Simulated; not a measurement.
# SrCo2As2 (I4/mmm): from the first guess to the electronic structure, part 2 of 2

What volume does SrCo2As2 (I4/mmm) take, and is it a metal or an insulator at this level? The pressure is brought towards zero step by step, and the electronic structure follows.

DFT PBE, scalar-relativistic, plane waves, PAW. Earlier steps stand in the parts before. Spin polarisation is switched off on purpose; where the compound carries moments, volume, stiffness and gap are then not the real material's.

**4. A single point with the electronic structure**

Contents of input.yaml:

```yaml
crystal:
  lattice:
    - [-1.9371965219, 1.9371965219, 6.0719333635]
    - [1.9371965219, -1.9371965219, 6.0719333635]
    - [1.9371965219, 1.9371965219, -6.0719333635]
  atoms:
    - { symbol: Sr, position: [0.0, 0.0, 0.0] }
    - { symbol: Co, position: [0.75, 0.25, 0.5] }
    - { symbol: Co, position: [0.25, 0.75, 0.5] }
    - { symbol: As, position: [0.3564919144, 0.3564919144, 0.0] }
    - { symbol: As, position: [0.6435080856, 0.6435080856, 0.0] }
basis:
  ecutwfc: 420
  ecutrho_ratio: 4
kpoints:
  mp_grid: { grid: [14, 14, 14] }
  band_path:
    path:
      - [[0.0, 0.0, 0.0], [0.0, 0.0, 0.5], [0.25, 0.25, 0.25], [0.0, 0.5, 0.0], [0.0, 0.0, 0.0], [0.5, 0.5, -0.5], [0.27544681, 0.72455319, -0.27544681]]
      - [[-0.27544681, 0.27544681, 0.27544681], [0.0, 0.0, 0.0]]
      - [[0.0, 0.0, 0.5], [-0.05089362, 0.05089362, 0.5]]
      - [[0.5, 0.5, -0.05089362], [0.5, 0.5, -0.5]]
    npoints: 14
hamiltonian:
  xc: pbe
scf:
  occupations: { method: gaussian, width: 0.05 }
  n_extra_bands: 22
output:
  forces: true
  stress: true
  eigenvalues: true
  populations: true
  dos: { projected: true, de: 0.02, nscf_kmesh: { grid: [21, 21, 21] } }
  bader: true
```

Launch:

```console
> dft run input.yaml --threads 1 --pin off --max-ram 2560MiB --backend cpu --events-out ev --progress --plain --runs-dir out
```

What it wrote:

```text
Warning: RAYON_NUM_THREADS=1 ignored (pool sized by the plan → 1); use --threads N
basis.fft_grid_basis auto: the FFT boxes are laid along the combinations [[1, 0, 1], [0, 1, 1], [0, 0, 1]] of the cell's own vectors, 3.874, 3.874 and 6.661 Å long. The dense box has 27×27×45 points. Along the cell's own vectors, as sized, it would have 45×45×45, 2.78 times as many. Of the 16 symmetry operations that the crystal satisfies within crystal.symmetry.tolerance (time reversal apart; of a slab, those that keep its plane) the dense box along the cell's own vectors carries 16, and the one as laid loses 12 of those. basis.fft_grid_basis: typed keeps the cell's own vectors: state it where this run's energies or levels are differenced outside the engine with another run's, or held beside a run that keeps those vectors.
scf.n_extra_bands = 22 over 37 filled bands (N_el = 74.0): the run solves 59 bands
Engine: dft, x86_64-unknown-linux-gnu
Pseudopotentials: kind: paw
Pseudopotential: Sr, paw, valence charge 10, recommended cutoff 420 eV (normal), Sr.paw
Pseudopotential: Co, paw, valence charge 17, recommended cutoff 420 eV (normal), Co.paw
Pseudopotential: As, paw, valence charge 15, recommended cutoff 420 eV (normal), As.paw
Functional definition: PBE
  parameter kappa = 0.804
  parameter beta = 0.06672455060314922
  exchange = pbe_x(kappa = kappa, mu = beta*pi^2/3)
  correlation = pbe_c(beta = beta)
Crystal: 5 atoms, lattice volume = 91.145 Å³
Basis set: ecut = 420 eV, 1777 PW (Γ), FFT grids on a1+a3, a2+a3, a3, exchange–correlation on 54×54×90 points (8 copies of the dense FFT grid, shifted against one another)
Bands: 59, of which v1, the nominal top of the filled ones, is band 37 counted from 1 (36 counted from 0)
Symmetry: 16 space group operations
Space group: I4/mmm (ITA 139), of the structure as read, at distance tolerance 4.5e-5 Å
k-points: 244 of 2744
Non-local potential: Sr, projectors of the file, l = 0: 3, l = 1: 2, l = 2: 2
Non-local potential: Co, projectors of the file, l = 0: 3, l = 1: 2, l = 2: 3, l = 3: 1
Non-local potential: As, projectors of the file, l = 0: 2, l = 1: 2, l = 2: 3, l = 3: 1
PAW form: soft (Blöchl's): semilocal exchange-correlation on the pseudo side does not see the compensation charge
PAW one-centre angular grid: Sr, 110 points (default); XC on 64 Gauss nodes
PAW one-centre angular grid: Co, 590 points (default); XC on 64 Gauss nodes
PAW one-centre angular grid: As, 590 points (default); XC on 64 Gauss nodes
Initial density: superposition of atomic densities (neutral atoms: chi_scale 0, normalization atom), corrected by the library's trained network
Initial wavefunctions: pseudopotential atomic-orbital guess
Functional: x = pbe(κ = 0.804, μ = 0.2195149727645171), c = pbe(β = 0.06672455060314922)
SCF iter   1: F=—  HF=-23511.779963 eV  |F-HF|=—  |Δ(HF+E_count)|=         —  Δρ=3.79e-3  dr2=7.98e-3  ethr=1.77e-3  ⟨swp⟩=6.4  Hψ=63650  notcnv=0  defer=2370
preconditioner: auto → Kerker (q_TF=auto, 2.635 Å⁻¹)  [metal: Δε(μ)=0.002 eV  Ē_g=13.637 eV  σ=0.050 eV  W_gap=0.03  n_scr=32 (ndim 8)  ℏωp=23.3 eV  f_vac=0.000  D(μ)=5.52/eV (n_scr^D=54)]
SCF iter   2: F=—  HF=-23511.785792 eV  |F-HF|=—  |Δ(HF+E_count)|=   5.83e-3  Δρ=3.39e-3  dr2=1.34e-2  ethr=1.08e-5  ⟨swp⟩=2.0  Hψ=19848  notcnv=0  defer=2993
SCF iter   3: F=—  HF=-23511.785241 eV  |F-HF|=—  |Δ(HF+E_count)|=   5.50e-4  Δρ=1.58e-3  dr2=4.37e-3  ethr=1.08e-5  ⟨swp⟩=1.0  Hψ=10858  notcnv=0  defer=2993
SCF iter   4: F=—  HF=-23511.784968 eV  |F-HF|=—  |Δ(HF+E_count)|=   2.74e-4  Δρ=5.80e-4  dr2=8.23e-4  ethr=5.90e-6  ⟨swp⟩=1.0  Hψ=10858  notcnv=0  defer=2993
SCF iter   5: F=—  HF=-23511.784899 eV  |F-HF|=—  |Δ(HF+E_count)|=   6.82e-5  Δρ=2.17e-4  dr2=1.60e-4  ethr=1.11e-6  ⟨swp⟩=1.0  Hψ=10870  notcnv=0  defer=2993
SCF iter   6: F=—  HF=-23511.784878 eV  |F-HF|=—  |Δ(HF+E_count)|=   2.17e-5  Δρ=7.65e-5  dr2=1.70e-5  ethr=2.17e-7  ⟨swp⟩=1.4  Hψ=11431  notcnv=0  defer=2993
SCF iter   7: F=—  HF=-23511.784882 eV  |F-HF|=—  |Δ(HF+E_count)|=   4.65e-6  Δρ=6.04e-5  dr2=6.66e-6  ethr=2.29e-8  ⟨swp⟩=2.1  Hψ=13548  notcnv=0  defer=2993
SCF iter   8: F=—  HF=-23511.784882 eV  |F-HF|=—  |Δ(HF+E_count)|=   8.88e-7  Δρ=1.62e-5  dr2=5.74e-7  ethr=9.00e-9  ⟨swp⟩=1.6  Hψ=12033  notcnv=0  defer=2993
SCF iter   9: F=—  HF=-23511.784881 eV  |F-HF|=—  |Δ(HF+E_count)|=   8.16e-8  Δρ=8.87e-6  dr2=1.41e-7  ethr=7.76e-10  ⟨swp⟩=1.9  Hψ=12289  notcnv=0  defer=2993
SCF iter  10: F=-23511.784881 eV  HF=-23511.784881 eV  |F-HF|=1.28e-9  |Δ(HF+E_count)|=   1.95e-8  Δρ=2.08e-6  dr2=3.57e-9  ethr=1.35e-10  ⟨swp⟩=12.7  Hψ=76447  notcnv=0
SCF 1 converged in 10 iterations: F = -23511.784881 eV  dr2 = 3.57e-9
NSCF: frozen V_eff on 130 k-points
NSCF: frozen V_eff on 726 k-points
SCF converged after 10 iterations
Free energy (F): -23511.784881 eV
Harris-Foulkes:  -23511.784881 eV  (|F-HF|=1.28e-9)
Internal energy: -23511.777356 eV  (E = F + TS)
E sigma→0 (E₀):  -23511.781119 eV
Entropy (-TS):   -0.007525 eV (-1.505 meV/atom)
Fermi energy:    12.998417 eV
--- Per-component energies (eV) ---
  E_band       = -1122.256605
  E_kinetic    = 1364.584822
  E_local      = -13209.266986  (includes V_loc(G=0)·N_el)
  E_nonlocal   = -221.620624
  E_hartree    = 6121.898848
  E_xc         = -651.278083
  E_vxc        = -733.228988  (∫ρ·V_xc dr)
  E_paw        = -9402.511905  (= ΣΔE_a)
  E_vpaw       = -566.524065  (= ΣTr[D̂ρ^β])
  E_aug_tail   = 0.000199  (compensation charges beyond the density's cutoff)
  E_ewald      = -7513.583627
  E_smearing   = -0.007525  (= −TS)
  E_closure    = 0.000000  (closes the sum)
  Σ components = -23511.784881   (vs F -23511.784881, Δ=0.00e0)
--- Forces (eV/Å), atoms counted from 1 ---
  atom   1  Sr     0.00000000     0.00000000    -0.00000000
  atom   2  Co     0.00000000     0.00000000     0.00000000
  atom   3  Co     0.00000000     0.00000000     0.00000000
  atom   4  As     0.00000000     0.00000000    -0.00421026
  atom   5  As     0.00000000     0.00000000     0.00421026
  max |Σ_I F_I| component: 1.08e-19 eV/Å
--- Stress (GPa, compression-positive) ---
       -0.015713      -0.000000      -0.000000
        0.000000      -0.015713       0.000000
        0.000000      -0.000000       0.001530
  P = ⅓ Tr σ = -0.0100 GPa (-0.100 kbar)
--- Band table (eV; the first three rows and the last of 244) ---
  k-point 0: bands = ["-81.9218", "-81.9110", "-45.3105", "-45.3105", "-45.2517", "-45.2517", "-45.1446", "-45.1320", "-22.7142", "-22.7142", "-22.7140", "-22.7140", "-22.7100", "-22.7080", "-22.7027", "-22.6997", "-22.6981", "-22.6966", "-22.6156", "-4.6965", "-4.5842", "-4.5842", "0.1151", "2.0091", "7.1598", "9.0304", "9.3228", "9.3228", "10.1061", "10.1061", "10.1346", "11.5372", "11.6217", "12.1604", "12.3418", "12.3418", "12.7676", "13.7058", "14.9899", "14.9899", "15.5992", "15.6027", "17.3359", "17.4172", "17.4619", "18.1401", "18.3758", "18.3758", "21.0367", "22.1878", "22.1878", "22.6075", "22.7090", "22.7090", "24.9804", "24.9804", "25.2327", "25.2964", "25.4329"]
  k-point 1: bands = ["-81.9215", "-81.9113", "-45.3108", "-45.3073", "-45.2550", "-45.2515", "-45.1443", "-45.1323", "-22.7152", "-22.7143", "-22.7141", "-22.7141", "-22.7098", "-22.7079", "-22.7026", "-22.6996", "-22.6981", "-22.6967", "-22.6127", "-4.6890", "-4.6061", "-4.5978", "0.1981", "2.0038", "7.2592", "9.0639", "9.1702", "9.3350", "9.8783", "10.1153", "10.1839", "11.5545", "11.6190", "12.1102", "12.2108", "12.2407", "12.8671", "13.5406", "14.4109", "15.2749", "15.5017", "16.1692", "17.3271", "17.4794", "17.8156", "18.2657", "18.3062", "18.8222", "20.9703", "21.3298", "21.5950", "22.2148", "22.5268", "22.7964", "25.2822", "25.3253", "25.3586", "25.7681", "26.4225"]
  k-point 2: bands = ["-81.9208", "-81.9120", "-45.3118", "-45.2984", "-45.2642", "-45.2507", "-45.1434", "-45.1331", "-22.7177", "-22.7146", "-22.7141", "-22.7141", "-22.7092", "-22.7077", "-22.7024", "-22.6994", "-22.6985", "-22.6969", "-22.6050", "-4.6688", "-4.6619", "-4.6357", "0.4298", "1.9945", "7.5150", "8.8173", "9.1606", "9.3270", "9.3701", "10.1259", "10.2969", "11.5751", "11.5956", "11.9805", "11.9945", "11.9990", "12.9824", "13.2501", "13.7965", "15.2264", "15.8797", "16.5494", "17.4663", "17.7071", "18.0805", "18.5685", "18.8252", "19.3634", "20.4378", "20.6785", "20.9370", "21.9056", "22.3352", "22.9880", "25.2257", "25.5938", "26.1795", "27.1191", "27.6262"]
  k-point 243: bands = ["-81.9218", "-81.9110", "-45.3105", "-45.3105", "-45.2517", "-45.2517", "-45.1446", "-45.1319", "-22.7151", "-22.7151", "-22.7131", "-22.7131", "-22.7101", "-22.7079", "-22.7032", "-22.6993", "-22.6980", "-22.6967", "-22.6155", "-4.7215", "-4.5841", "-4.5841", "0.5718", "1.3719", "7.9416", "8.8184", "9.2593", "9.2593", "10.1367", "10.1471", "10.1471", "11.4030", "12.0724", "12.1632", "12.4705", "12.4705", "12.6789", "12.7676", "14.2128", "14.9622", "14.9622", "15.9546", "18.0204", "18.1043", "18.1270", "18.5899", "18.8947", "18.8947", "19.1401", "19.3959", "19.3959", "22.7800", "25.1679", "26.0754", "26.6281", "26.6281", "27.0018", "27.0018", "27.1339"]
--- Löwdin populations: 5 sites ---
  site symbol       q [e]
     0     Sr      8.4146
     1     Co     16.6203
     2     Co     16.6203
     3     As     15.7379
     4     As     15.7379
  spilling = 0.011743 (of n_electrons = 74.000000)
--- Bader charges: 5 sites ---
  site symbol  charge [e]  shift [e]
     0     Sr      1.3431     0.0000
     1     Co      0.0448     0.0051
     2     Co      0.0448     0.0051
     3     As     -0.7163     0.0051
     4     As     -0.7164     0.0051
  estimated error of the sums over rays = 5.7e-4 e
```

Wall time 14 min (1 thread of AMD EPYC, shared host); peak memory 2.1 GiB.

Read off: volume 18.229 Å³/atom, pressure -0.01 GPa, a metal on this mesh.

Levels next to the Fermi level at the named points, in eV from the Fermi level:

| point | filled | empty |
| --- | --- | --- |
| Γ | -0.66 -0.66 -0.23 | 0.71 1.99 1.99 |
| X | -1.16 -1.05 -1.05 | 0.05 0.07 3.15 |
| P | -1.24 -1.05 -1.05 | 0.06 0.06 3.70 |
| N | -1.64 -1.45 -1.31 | 0.30 0.55 0.62 |
| M | -0.53 -0.32 -0.23 | 1.21 1.96 1.96 |
| S | -1.52 -1.09 -0.04 | 0.57 1.31 1.75 |
| S0 | -1.52 -1.09 -0.04 | 0.57 1.31 1.75 |
| R | -1.10 -1.05 -0.98 | 0.07 0.11 3.24 |
| G | -1.10 -1.05 -0.98 | 0.07 0.11 3.24 |

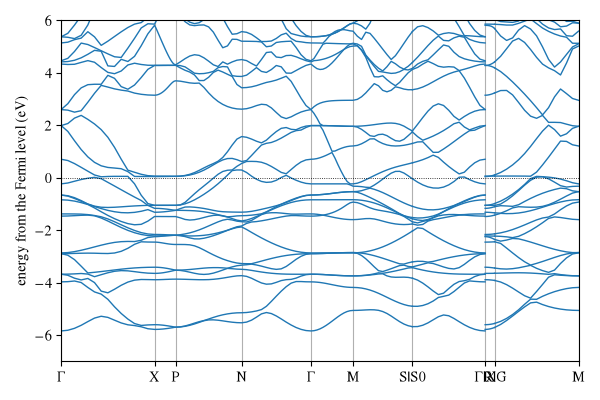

Bands along the path. Levels are joined in order of energy over 14 intervals a leg, so crossings can look like kinks. Deeper bands lie below the window.

The density of states, summed over windows 1 eV wide (Fermi level at zero):

| from | to | total | Co 3d | As 4p |
| --- | --- | --- | --- | --- |
| -7 | -6 | 0.00 | 0.00 | 0.00 |
| -6 | -5 | 2.55 | 0.38 | 1.55 |
| -5 | -4 | 2.00 | 0.49 | 1.18 |
| -4 | -3 | 6.17 | 2.40 | 3.46 |
| -3 | -2 | 3.86 | 3.01 | 0.62 |
| -2 | -1 | 8.09 | 7.28 | 0.39 |
| -1 | 0 | 3.11 | 2.25 | 0.53 |
| 0 | 1 | 4.39 | 2.48 | 1.23 |
| 1 | 2 | 1.77 | 0.58 | 0.76 |
| 2 | 3 | 1.42 | 0.23 | 0.31 |
| 3 | 4 | 2.69 | 0.17 | 0.13 |
| 4 | 5 | 4.11 | 0.17 | 0.24 |
| 5 | 6 | 3.67 | 0.10 | 0.26 |

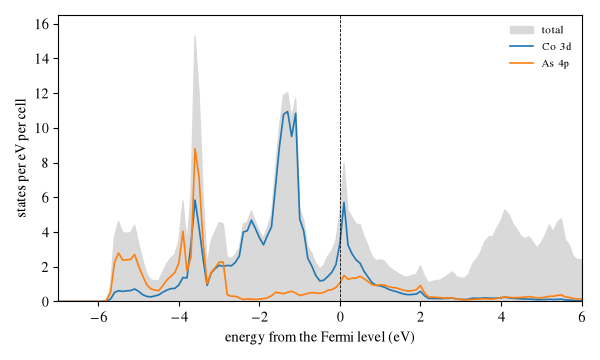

Total and projected density of states, in bins of 0.1 eV; the range shown is -7 to 6 eV.

The projection uses the shells of the potentials' files: it has no valence p orbitals on Sr, Co, nor d on Sr, so such weight is missing from the shares.

**5. Summary of results**

This closing draws on all 2 parts. Changes of volume or cell count from the first structure of part 1.

| quantity | value |
| --- | --- |
| space group | I4/mmm (No. 139) |
| conventional cell | a = 3.874 Å, b = 3.874 Å, c = 12.144 Å, α = 90.00°, β = 90.00°, γ = 90.00° |
| volume | 18.229 Å³/atom |
| pressure | -0.01 GPa |
| gap | none (metal) |
| states at the Fermi level | about 5 per eV per cell |
| Bader charges | Sr +1.34; Co +0.04; As -0.72 e |

Over the one relaxation shown the cell moved from 18.15 to 18.23 Å³/atom, a change of +0.4 %, where the pressure is zero within 0.01 GPa. It comes out metallic; the largest share of the states at the Fermi level is Co 3d (71 % of the projected weight, then As 4p with 24 %). Sr gives up the most charge, +1.34 e by Bader's partition. Measured lattice constant a of SrCo2As2: 3.955 Å (300 K; “Non-Fermi-liquid behaviors associated with a magnetic quantum-critical point in Sr(Co1-xNix)2As2 single crystals”, 2019, arxiv:1907.08238). This calculation gives 3.874 Å (-2.0 %). 2 values of this kind are on record (3.9466 to 3.955 Å); this one was drawn at random, those with a stated uncertainty first. The calculation is for 0 K without zero-point motion. Measured lattice constant c of SrCo2As2: 11.79 Å (7 K; powder; “Pressure-induced collapsed-tetragonal phase in SrCo2As2”, 2015, arxiv:1510.00749). This calculation gives 12.144 Å (+3.0 %). 3 values of this kind are on record (11.773 to 11.801 Å); this one was drawn at random among those near their median, those with a stated uncertainty first. Spin polarisation wasn't allowed in this run.
